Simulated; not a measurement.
# SiPH2 (doublet): correlated methods under varied settings

What do other methods and options give for SiPH2 (doublet) at this geometry, and how long do they take?

The runs use an electronic-structure code, Gaussian basis; the settings change from run to run.

24 further runs of the same task are left out: 8 that didn't finish, 16 set aside as unsound or not needed.

### Step 1. What is computed

The geometry is a PBE0/def2-TZVP stationary point (not a proven minimum) of the parent state, kept for this charge and spin.

4 atoms, charge 0, spin multiplicity 2.

Atoms are counted from 1 here; the program's logs count them from 0.

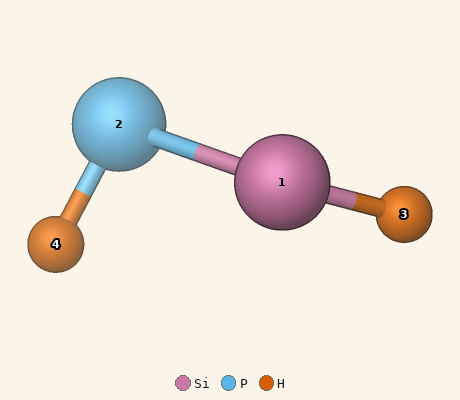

The structure; silicon pink, phosphorus blue, hydrogen orange; atoms are numbered from 1 in the order of the file.

### Step 2. BCCD(T) on ROHF/6-31G

File in.yaml:

```yaml
crystal:
  periodic: [false, false, false]
  atoms:
    - {symbol: Si, position_ang: [-0.059994, -0.083342, 1.179230]}
    - {symbol: P, position_ang: [0.000332, 0.090462, -1.088224]}
    - {symbol: H, position_ang: [0.995175, 0.691262, 1.910267]}
    - {symbol: H, position_ang: [0.666308, -1.148881, -1.327757]}
basis:
  gaussian: {orbitals: 6-31G}
magnetization: {spin_polarized: false, initial_magnetization: 1}
hamiltonian: {pseudopotentials: {relativity: none}}
correlation: {method: bccd_t, electrons: outside_noble_gas, diis_vectors: 12}
```

Run with:

```
dft run in.yaml --threads 1 --pin off --events-out ev --progress --plain --max-ram 2393MiB
```

What it wrote:

```text
Functional definition: HF
  name "HF"
  cite "Fock, Z. Phys. 61, 126 (1930) doi:10.1007/BF01340294"
  parent pbe
  exchange = exact_x
  correlation = 0
344 factors; integrals over basis functions are off by at most 2.4e-4 eV
mean field evaluation 1: about -17159.2301 eV, gradient 1.3e1 eV
mean field evaluation 2: about -17159.2321 eV, gradient 1.3e1 eV
mean field evaluation 4: about -17160.5759 eV, gradient 1.9e0 eV
mean field evaluation 8: about -17160.8076 eV, gradient 2.3e-1 eV
mean field evaluation 16: about -17159.9559 eV, gradient 1.1e1 eV
mean field evaluation 32: about -17159.3002 eV, gradient 6.3e0 eV
mean field evaluation 64: about -17149.9788 eV, gradient 2.7e1 eV
mean field evaluation 96: about -17156.5995 eV, gradient 4.9e0 eV
mean field evaluation 128: about -17159.6636 eV, gradient 7.2e-1 eV
mean field evaluation 160: about -17156.6969 eV, gradient 1.2e-3 eV
mean field -17160.81105997 eV, -630.6481744384 hartree, gradient 2.5e-6 eV, S^2 0.750000; 7 other end points of the search recorded, 0 dependent functions left out
mean field evaluation 192: about -17160.2742 eV, gradient 5.9e0 eV
mean field evaluation 224: about -17160.8151 eV, gradient 2.6e0 eV
determinant -17160.81105997 eV, -630.6481744384 hartree, with singles and doubles -17163.99877336 eV, -630.7653207448 hartree
determinant -17159.66647100 eV, -630.6061115695 hartree, with singles and doubles -17163.67603041 eV, -630.7534601600 hartree
determinant -17160.81105997 eV, -630.6481744384 hartree, with singles and doubles -17164.03243640 eV, -630.7665578388 hartree
determinant -17159.66647100 eV, -630.6061115695 hartree, with singles and doubles -17163.64904102 eV, -630.7524683182 hartree
mean field evaluation 256: about -17160.8088 eV, gradient 3.6e-2 eV
10 core orbitals not correlated: weight in the atoms' cores, before any rotation towards them, 1.000 or more for the frozen orbitals, at most 0.000 for the correlated occupied ones
reference -17160.81105997 eV, -630.6481744384 hartree; 6, 5 occupied and 14, 15 virtual orbitals, 344 factors
second order -2.31791009 eV of doubles, -0.02992474 eV of singles
cycle   1  -3.23246342 eV  change   -1.1e-2 eV  update   4.1e-2
cycle   2  -3.21848401 eV  change    1.4e-2 eV  update   1.3e-2
cycle   3  -3.20463330 eV  change    1.4e-2 eV  update   7.2e-3
cycle   4  -3.20002898 eV  change    4.6e-3 eV  update   4.3e-3
cycle   5  -3.19898227 eV  change    1.0e-3 eV  update   2.6e-3
cycle   6  -3.19882269 eV  change    1.6e-4 eV  update   1.7e-3
cycle   7  -3.19832695 eV  change    5.0e-4 eV  update   1.3e-3
cycle   8  -3.19797539 eV  change    3.5e-4 eV  update   1.0e-3
cycle   9  -3.19778612 eV  change    1.9e-4 eV  update   8.2e-4
cycle  10  -3.19757551 eV  change    2.1e-4 eV  update   6.7e-4
cycle  11  -3.19737450 eV  change    2.0e-4 eV  update   5.0e-4
cycle  12  -3.19724041 eV  change    1.3e-4 eV  update   3.3e-4
cycle  13  -3.19719265 eV  change    4.8e-5 eV  update   2.5e-4
cycle  14  -3.19716878 eV  change    2.4e-5 eV  update   2.0e-4
cycle  15  -3.19717165 eV  change   -2.9e-6 eV  update   1.7e-4
cycle  16  -3.19712661 eV  change    4.5e-5 eV  update   1.3e-4
cycle  17  -3.19708442 eV  change    4.2e-5 eV  update   9.0e-5
cycle  18  -3.19706495 eV  change    1.9e-5 eV  update   5.2e-5
cycle  19  -3.19705683 eV  change    8.1e-6 eV  update   3.0e-5
cycle  20  -3.19705799 eV  change   -1.2e-6 eV  update   1.5e-5
cycle  21  -3.19706026 eV  change   -2.3e-6 eV  update   7.4e-6
cycle  22  -3.19705935 eV  change    9.2e-7 eV  update   3.3e-6
perturbative correction -0.10786703 eV, -0.0039640401 hartree
Total energy: -17164.11598634 eV, -630.7696282425 hartree
```

Run time: 2.2 s. Hardware: 1 thread of Arm Neoverse V1, shared host.

From the report: correlation -3.3049 eV; largest double amplitude 0.13.

### Step 3. HF/cc-pVDZ

File in.yaml:

```yaml
crystal:
  periodic: [false, false, false]
  atoms:
    - {symbol: Si, position_ang: [-0.059994, -0.083342, 1.179230]}
    - {symbol: P, position_ang: [0.000332, 0.090462, -1.088224]}
    - {symbol: H, position_ang: [0.995175, 0.691262, 1.910267]}
    - {symbol: H, position_ang: [0.666308, -1.148881, -1.327757]}
basis:
  gaussian: {orbitals: cc-pVDZ}
magnetization: {spin_polarized: true, initial_magnetization: 1}
hamiltonian: {xc: hf, pseudopotentials: {relativity: scalar}}
accuracy: high
scf: {lower_state_search: full}
output: {orbitals: {seedname: orbitals}}
```

The command is unchanged.

What it wrote:

```text
Functional definition: HF
  name "HF"
  cite "Fock, Z. Phys. 61, 126 (1930) doi:10.1007/BF01340294"
  parent pbe
  exchange = exact_x
  correlation = 0
979 factors; integrals over basis functions are off by at most 3.2e-9 eV
mean field evaluation 1: about -17196.4709 eV, gradient 1.0e1 eV
mean field evaluation 2: about -17196.4880 eV, gradient 1.0e1 eV
mean field evaluation 4: about -17197.9133 eV, gradient 2.1e0 eV
mean field evaluation 8: about -17198.1870 eV, gradient 5.7e-1 eV
mean field evaluation 16: about -17198.4155 eV, gradient 1.5e-3 eV
mean field evaluation 32: about -17198.3992 eV, gradient 4.0e-1 eV
mean field evaluation 64: about -17197.3951 eV, gradient 4.6e-1 eV
mean field evaluation 96: about -17195.1764 eV, gradient 7.7e0 eV
mean field evaluation 128: about -17197.8456 eV, gradient 1.7e0 eV
mean field evaluation 160: about -17198.1947 eV, gradient 1.8e-3 eV
mean field evaluation 192: about -17198.3302 eV, gradient 6.9e-4 eV
mean field evaluation 224: about -17198.4155 eV, gradient 2.7e-8 eV
mean field evaluation 256: about -17198.3254 eV, gradient 5.4e-1 eV
mean field evaluation 288: about -17188.5971 eV, gradient 9.0e0 eV
mean field -17198.41550715 eV, -632.0301123831 hartree, gradient 2.0e-8 eV, S^2 1.284863; 12 other end points of the search recorded, 0 dependent functions left out
reference -17198.41550715 eV, -632.0301123831 hartree; 16, 15 occupied and 30, 31 virtual orbitals, 979 factors
Total energy: -17198.41550715 eV, -632.0301123831 hartree
Relativity: scalar
```

It took 4.3 s on 1 thread of Arm Neoverse V1, shared host.

From the report: ⟨S²⟩ of the determinant 1.285 (pure doublet: 0.75). The determinant is far from a pure spin state, so its energy mixes those of several spin states (harmless only where they are near-degenerate, as at dissociation).

### Step 4. BCCD(T) on ROHF/def2-SVP

File in.yaml:

```yaml
crystal:
  periodic: [false, false, false]
  atoms:
    - {symbol: Si, position_ang: [-0.059994, -0.083342, 1.179230]}
    - {symbol: P, position_ang: [0.000332, 0.090462, -1.088224]}
    - {symbol: H, position_ang: [0.995175, 0.691262, 1.910267]}
    - {symbol: H, position_ang: [0.666308, -1.148881, -1.327757]}
basis:
  gaussian: {orbitals: def2-SVP}
magnetization: {spin_polarized: false, initial_magnetization: 1}
hamiltonian: {pseudopotentials: {relativity: none}}
correlation: {method: bccd_t, electrons: valence}
```

The command is unchanged.

What it wrote:

```text
Functional definition: HF
  name "HF"
  cite "Fock, Z. Phys. 61, 126 (1930) doi:10.1007/BF01340294"
  parent pbe
  exchange = exact_x
  correlation = 0
430 factors; integrals over basis functions are off by at most 1.2e-3 eV
mean field evaluation 1: about -17156.2871 eV, gradient 1.3e1 eV
mean field evaluation 2: about -17156.2881 eV, gradient 1.3e1 eV
mean field evaluation 4: about -17157.6401 eV, gradient 2.2e0 eV
mean field evaluation 8: about -17157.9120 eV, gradient 2.7e-1 eV
mean field evaluation 16: about -17157.8186 eV, gradient 1.5e0 eV
mean field evaluation 32: about -17156.4185 eV, gradient 4.2e0 eV
mean field evaluation 64: about -17156.8166 eV, gradient 2.3e0 eV
mean field evaluation 96: about -17153.5925 eV, gradient 5.8e0 eV
mean field evaluation 128: about -17153.9812 eV, gradient 3.4e0 eV
mean field -17157.91504744 eV, -630.5417479409 hartree, gradient 9.2e-6 eV, S^2 0.750000; 6 other end points of the search recorded, 0 dependent functions left out
mean field evaluation 160: about -17158.0430 eV, gradient 3.5e-1 eV
mean field evaluation 192: about -17158.0394 eV, gradient 8.4e-2 eV
mean field evaluation 224: about -17158.1793 eV, gradient 2.9e-6 eV
mean field evaluation 256: about -17158.1023 eV, gradient 9.7e-6 eV
determinant -17157.91504744 eV, -630.5417479409 hartree, with singles and doubles -17164.00872766 eV, -630.7656865584 hartree
determinant -17156.58219510 eV, -630.4927665210 hartree, with singles and doubles -17163.30475842 eV, -630.7398161660 hartree
determinant -17157.71901460 eV, -630.5345438670 hartree, with singles and doubles -17163.99345384 eV, -630.7651252561 hartree
determinant -17157.71901460 eV, -630.5345438670 hartree, with singles and doubles -17164.02028212 eV, -630.7661111769 hartree
determinant -17157.91504744 eV, -630.5417479409 hartree, with singles and doubles -17164.01806268 eV, -630.7660296144 hartree
unrestricted determinant -17158.26726667 eV, -630.5546917587 hartree, S^2 1.2881
10 core orbitals not correlated: weight in the atoms' cores, before any rotation towards them, 1.000 or more for the frozen orbitals, at most 0.000 for the correlated occupied ones
reference -17157.91504744 eV, -630.5417479409 hartree; 6, 5 occupied and 30, 31 virtual orbitals, 430 factors
second order -4.88918182 eV of doubles, -0.07154738 eV of singles
cycle   1  -6.09918950 eV  change    3.8e-3 eV  update   1.5e-2
cycle   2  -6.09492508 eV  change    4.3e-3 eV  update   5.1e-3
cycle   3  -6.08954530 eV  change    5.4e-3 eV  update   3.5e-3
cycle   4  -6.08807869 eV  change    1.5e-3 eV  update   2.4e-3
cycle   5  -6.08824019 eV  change   -1.6e-4 eV  update   1.8e-3
cycle   6  -6.08803461 eV  change    2.1e-4 eV  update   1.5e-3
cycle   7  -6.08771359 eV  change    3.2e-4 eV  update   1.2e-3
cycle   8  -6.08757221 eV  change    1.4e-4 eV  update   8.9e-4
cycle   9  -6.08741467 eV  change    1.6e-4 eV  update   5.9e-4
cycle  10  -6.08737590 eV  change    3.9e-5 eV  update   3.8e-4
cycle  11  -6.08737779 eV  change   -1.9e-6 eV  update   2.1e-4
cycle  12  -6.08736073 eV  change    1.7e-5 eV  update   1.2e-4
cycle  13  -6.08739267 eV  change   -3.2e-5 eV  update   6.8e-5
cycle  14  -6.08739468 eV  change   -2.0e-6 eV  update   3.4e-5
cycle  15  -6.08739604 eV  change   -1.4e-6 eV  update   1.8e-5
cycle  16  -6.08739836 eV  change   -2.3e-6 eV  update   1.1e-5
perturbative correction -0.23016161 eV, -0.0084582833 hartree
Total energy: -17164.23260742 eV, -630.7739139878 hartree
```

It took 7 s on 1 thread of Arm Neoverse V1, shared host.

From the report: correlation -6.3176 eV; largest double amplitude 0.07.

### Step 5. CCSD/6-31G*

File in.yaml:

```yaml
crystal:
  periodic: [false, false, false]
  atoms:
    - {symbol: Si, position_ang: [-0.059994, -0.083342, 1.179230]}
    - {symbol: P, position_ang: [0.000332, 0.090462, -1.088224]}
    - {symbol: H, position_ang: [0.995175, 0.691262, 1.910267]}
    - {symbol: H, position_ang: [0.666308, -1.148881, -1.327757]}
basis:
  gaussian: {orbitals: "6-31G*"}
magnetization: {spin_polarized: true, initial_magnetization: 1}
hamiltonian: {xc: {name: PBE0}, pseudopotentials: {relativity: none}}
correlation: {method: ccsd, electrons: valence}
accuracy: high
scf: {omitted_lower_state_checks: [cluster_reference]}
```

The command is unchanged.

What it wrote:

```text
Functional definition: PBE0
  name "PBE0"
  cite "Adamo & Barone, J. Chem. Phys. 110, 6158 (1999) doi:10.1063/1.478522"
  cite "Perdew, Burke & Ernzerhof, Phys. Rev. Lett. 77, 3865 (1996) doi:10.1103/PhysRevLett.77.3865"
  parent pbe
  parameter a = 0.25
  parameter kappa = 0.804
  parameter beta = 0.06672455060314922
  exchange = (1 - a)*pbe_x(kappa = kappa, mu = beta*pi^2/3) + a*exact_x
  correlation = pbe_c(beta = beta)
these checks for a lower state are left out or cut short: cluster_reference
794 factors; integrals over basis functions are off by at most 4.1e-9 eV
mean field evaluation 1: about -17186.8691 eV, gradient 1.1e1 eV
mean field evaluation 2: about -17186.9621 eV, gradient 1.1e1 eV
mean field evaluation 4: about -17188.0668 eV, gradient 2.0e0 eV
mean field evaluation 8: about -17188.1627 eV, gradient 3.3e-1 eV
mean field evaluation 16: about -17188.1838 eV, gradient 2.4e-2 eV
mean field evaluation 32: about -17188.1838 eV, gradient 1.2e-5 eV
mean field evaluation 64: about -17187.5838 eV, gradient 1.8e0 eV
mean field -17188.18383996 eV, -631.6541055491 hartree, gradient 5.0e-8 eV, S^2 0.898163; 4 other end points of the search recorded, 0 dependent functions left out
10 core orbitals not correlated: weight in the atoms' cores, before any rotation towards them, 1.000 or more for the frozen orbitals, at most 0.000 for the correlated occupied ones
reference -17162.17914185 eV, -630.6984505202 hartree; 6, 5 occupied and 26, 27 virtual orbitals, 794 factors
second order -4.51219589 eV of doubles, -0.20174443 eV of singles
cycle   1  -5.16042918 eV  change   -4.5e-1 eV  update   7.9e-2
cycle   2  -5.37889592 eV  change   -2.2e-1 eV  update   3.0e-2
cycle   3  -5.45133753 eV  change   -7.2e-2 eV  update   1.7e-2
cycle   4  -5.45807452 eV  change   -6.7e-3 eV  update   1.0e-2
cycle   5  -5.46148797 eV  change   -3.4e-3 eV  update   8.3e-3
cycle   6  -5.46589275 eV  change   -4.4e-3 eV  update   6.3e-3
cycle   7  -5.46995658 eV  change   -4.1e-3 eV  update   4.1e-3
cycle   8  -5.47152636 eV  change   -1.6e-3 eV  update   2.4e-3
cycle   9  -5.47209690 eV  change   -5.7e-4 eV  update   1.7e-3
cycle  10  -5.47277932 eV  change   -6.8e-4 eV  update   1.2e-3
cycle  11  -5.47326174 eV  change   -4.8e-4 eV  update   9.1e-4
cycle  12  -5.47355081 eV  change   -2.9e-4 eV  update   5.7e-4
cycle  13  -5.47342538 eV  change    1.3e-4 eV  update   3.7e-4
cycle  14  -5.47344783 eV  change   -2.2e-5 eV  update   2.3e-4
cycle  15  -5.47341373 eV  change    3.4e-5 eV  update   1.4e-4
cycle  16  -5.47344489 eV  change   -3.1e-5 eV  update   8.6e-5
cycle  17  -5.47348525 eV  change   -4.0e-5 eV  update   5.2e-5
cycle  18  -5.47349574 eV  change   -1.0e-5 eV  update   2.7e-5
cycle  19  -5.47350365 eV  change   -7.9e-6 eV  update   1.5e-5
cycle  20  -5.47350103 eV  change    2.6e-6 eV  update   9.2e-6
cycle  21  -5.47349871 eV  change    2.3e-6 eV  update   6.4e-6
cycle  22  -5.47349703 eV  change    1.7e-6 eV  update   4.3e-6
cycle  23  -5.47349512 eV  change    1.9e-6 eV  update   2.9e-6
cycle  24  -5.47349391 eV  change    1.2e-6 eV  update   1.9e-6
cycle  25  -5.47349227 eV  change    1.6e-6 eV  update   1.3e-6
cycle  26  -5.47349141 eV  change    8.6e-7 eV  update   8.6e-7
cycle  27  -5.47349133 eV  change    8.3e-8 eV  update   5.1e-7
cycle  28  -5.47349125 eV  change    7.9e-8 eV  update   3.2e-7
cycle  29  -5.47349115 eV  change    9.9e-8 eV  update   2.0e-7
cycle  30  -5.47349118 eV  change   -2.4e-8 eV  update   1.2e-7
cycle  31  -5.47349115 eV  change    2.5e-8 eV  update   8.0e-8
cycle  32  -5.47349118 eV  change   -2.7e-8 eV  update   5.6e-8
cycle  33  -5.47349122 eV  change   -3.6e-8 eV  update   3.9e-8
cycle  34  -5.47349122 eV  change   -4.8e-9 eV  update   3.3e-8
cycle  35  -5.47349118 eV  change    4.3e-8 eV  update   9.8e-8
cycle  36  -5.47349117 eV  change    8.0e-9 eV  update   3.9e-8
cycle  37  -5.47349116 eV  change    8.8e-9 eV  update   1.8e-8
cycle  38  -5.47349116 eV  change    2.0e-9 eV  update   1.2e-8
cycle  39  -5.47349116 eV  change  -6.9e-10 eV  update   8.6e-9
cycle  40  -5.47349117 eV  change   -8.0e-9 eV  update   5.8e-9
cycle  41  -5.47349117 eV  change   -1.5e-9 eV  update   3.5e-9
cycle  42  -5.47349117 eV  change  -2.1e-10 eV  update   2.6e-9
cycle  43  -5.47349117 eV  change   7.6e-10 eV  update   1.9e-9
cycle  44  -5.47349117 eV  change   3.2e-10 eV  update   1.3e-9
Total energy: -17167.65263302 eV, -630.8995976106 hartree
Checks for a lower state left out: cluster_reference
```

It took 16 s on 1 thread of Arm Neoverse V1, shared host.

From the report: ⟨S²⟩ of the determinant 0.898 (pure doublet: 0.75); correlation -5.4735 eV; T1 0.029; largest double amplitude 0.06. The orbitals are Kohn-Sham ones, so correlation energy and T1 don't compare with those on Hartree-Fock orbitals.

### Step 6. CCSDT on UHF/cc-pVDZ

Edit in.yaml of step 5 so:

```diff
@@ -8,7 +8,5 @@
 basis:
-  gaussian: {orbitals: "6-31G*"}
+  gaussian: {orbitals: cc-pVDZ, point_charges: [{charge: -1.00, position_ang: [4.637, 0.911, 0.865]}]}
 magnetization: {spin_polarized: true, initial_magnetization: 1}
-hamiltonian: {xc: {name: PBE0}, pseudopotentials: {relativity: none}}
-correlation: {method: ccsd, electrons: valence}
-accuracy: high
+correlation: {method: ccsdt, electrons: valence}
 scf: {omitted_lower_state_checks: [cluster_reference]}
```

Same command.

What it wrote:

```text
Functional definition: HF
  name "HF"
  cite "Fock, Z. Phys. 61, 126 (1930) doi:10.1007/BF01340294"
  parent pbe
  exchange = exact_x
  correlation = 0
these checks for a lower state are left out or cut short: cluster_reference
878 factors; integrals over basis functions are off by at most 1.6e-7 eV
mean field evaluation 1: about -17161.8935 eV, gradient 1.1e1 eV
mean field evaluation 2: about -17161.8957 eV, gradient 1.1e1 eV
mean field evaluation 4: about -17163.4322 eV, gradient 2.1e0 eV
mean field evaluation 8: about -17163.7441 eV, gradient 4.3e-1 eV
mean field evaluation 16: about -17163.9278 eV, gradient 1.8e-3 eV
mean field evaluation 32: about -17163.9278 eV, gradient 2.8e-6 eV
mean field evaluation 64: about -17163.5987 eV, gradient 1.2e0 eV
mean field evaluation 96: about -17163.8519 eV, gradient 1.3e0 eV
mean field -17163.92780262 eV, -630.7627126181 hartree, gradient 5.2e-6 eV, S^2 1.264738; 9 other end points of the search recorded, 0 dependent functions left out
10 core orbitals not correlated: weight in the atoms' cores, before any rotation towards them, 1.000 or more for the frozen orbitals, at most 0.000 for the correlated occupied ones
reference -17163.92780262 eV, -630.7627126181 hartree; 6, 5 occupied and 30, 31 virtual orbitals, 878 factors
second order -4.60693437 eV of doubles, -0.00000000 eV of singles
cycle   1  -5.35442904 eV  change   -7.5e-1 eV  update   9.2e-2
cycle   2  -5.81431164 eV  change   -4.6e-1 eV  update   4.8e-2
cycle   3  -5.95214313 eV  change   -1.4e-1 eV  update   3.6e-2
cycle   4  -5.98533945 eV  change   -3.3e-2 eV  update   2.6e-2
cycle   5  -6.02437289 eV  change   -3.9e-2 eV  update   2.0e-2
cycle   6  -6.06413306 eV  change   -4.0e-2 eV  update   1.5e-2
cycle   7  -6.07573640 eV  change   -1.2e-2 eV  update   1.1e-2
cycle   8  -6.10288045 eV  change   -2.7e-2 eV  update   8.5e-3
cycle   9  -6.11324634 eV  change   -1.0e-2 eV  update   6.0e-3
cycle  10  -6.11037162 eV  change    2.9e-3 eV  update   4.3e-3
cycle  11  -6.11540875 eV  change   -5.0e-3 eV  update   3.2e-3
cycle  12  -6.12008029 eV  change   -4.7e-3 eV  update   2.3e-3
cycle  13  -6.12026962 eV  change   -1.9e-4 eV  update   1.4e-3
cycle  14  -6.12061525 eV  change   -3.5e-4 eV  update   8.6e-4
cycle  15  -6.11985868 eV  change    7.6e-4 eV  update   5.5e-4
cycle  16  -6.11984277 eV  change    1.6e-5 eV  update   3.2e-4
cycle  17  -6.12002366 eV  change   -1.8e-4 eV  update   2.3e-4
cycle  18  -6.12010148 eV  change   -7.8e-5 eV  update   1.6e-4
cycle  19  -6.12018227 eV  change   -8.1e-5 eV  update   1.3e-4
cycle  20  -6.12007892 eV  change    1.0e-4 eV  update   1.0e-4
cycle  21  -6.12001859 eV  change    6.0e-5 eV  update   8.8e-5
cycle  22  -6.12000053 eV  change    1.8e-5 eV  update   8.1e-5
cycle  23  -6.12006354 eV  change   -6.3e-5 eV  update   7.3e-5
cycle  24  -6.12011830 eV  change   -5.5e-5 eV  update   5.5e-5
cycle  25  -6.12016127 eV  change   -4.3e-5 eV  update   3.7e-5
cycle  26  -6.12016959 eV  change   -8.3e-6 eV  update   2.2e-5
cycle  27  -6.12017007 eV  change   -4.8e-7 eV  update   1.4e-5
cycle  28  -6.12017059 eV  change   -5.2e-7 eV  update   9.0e-6
cycle  29  -6.12016646 eV  change    4.1e-6 eV  update   6.0e-6
cycle  30  -6.12016239 eV  change    4.1e-6 eV  update   4.4e-6
cycle  31  -6.12015899 eV  change    3.4e-6 eV  update   3.3e-6
cycle  32  -6.12015532 eV  change    3.7e-6 eV  update   2.7e-6
cycle  33  -6.12015289 eV  change    2.4e-6 eV  update   2.1e-6
cycle  34  -6.12015104 eV  change    1.9e-6 eV  update   1.7e-6
cycle  35  -6.12014826 eV  change    2.8e-6 eV  update   1.4e-6
cycle  36  -6.12014599 eV  change    2.3e-6 eV  update   1.1e-6
cycle  37  -6.12014452 eV  change    1.5e-6 eV  update   9.2e-7
cycle  38  -6.12014398 eV  change    5.4e-7 eV  update   7.2e-7
Total energy: -17170.04794659 eV, -630.9876237608 hartree
Checks for a lower state left out: cluster_reference
```

Run time: 43 s. Hardware: 1 thread of Arm Neoverse V1, shared host; peak memory 0.26 GiB.

From the report: ⟨S²⟩ of the determinant 1.265 (pure doublet: 0.75); correlation -6.1201 eV; T1 0.093; largest double amplitude 0.09. The determinant is far from a pure spin state, so its energy mixes those of several spin states (harmless only where they are near-degenerate, as at dissociation).

### Step 7. All runs side by side

```csv
level,correlated,functions,energy (eV),time
BCCD(T) on ROHF/6-31G,outside noble gas,30,-17164.1160,2.2 s
HF/cc-pVDZ (relativity set),,46,-17198.4155,4.3 s
BCCD(T) on ROHF/def2-SVP,valence,46,-17164.2326,7 s
CCSD/6-31G* (on PBE0 orbitals),valence,42,-17167.6526,16 s
CCSDT on UHF/cc-pVDZ (beside a point charge),valence,46,-17170.0479,43 s
```

### Step 8. What came out

| quantity | value |
| --- | --- |
| runs | 5 |
| quickest | BCCD(T) on ROHF/6-31G, 2.2 s |
| slowest | CCSDT on UHF/cc-pVDZ (beside a point charge), 43 s |

What this shows: Total energies in different bases, with other cores or another treatment of relativity can't be set against each other. CCSDT on UHF/cc-pVDZ (beside a point charge) took 20 times as long as BCCD(T) on ROHF/6-31G; the jobs differ in more than the method.
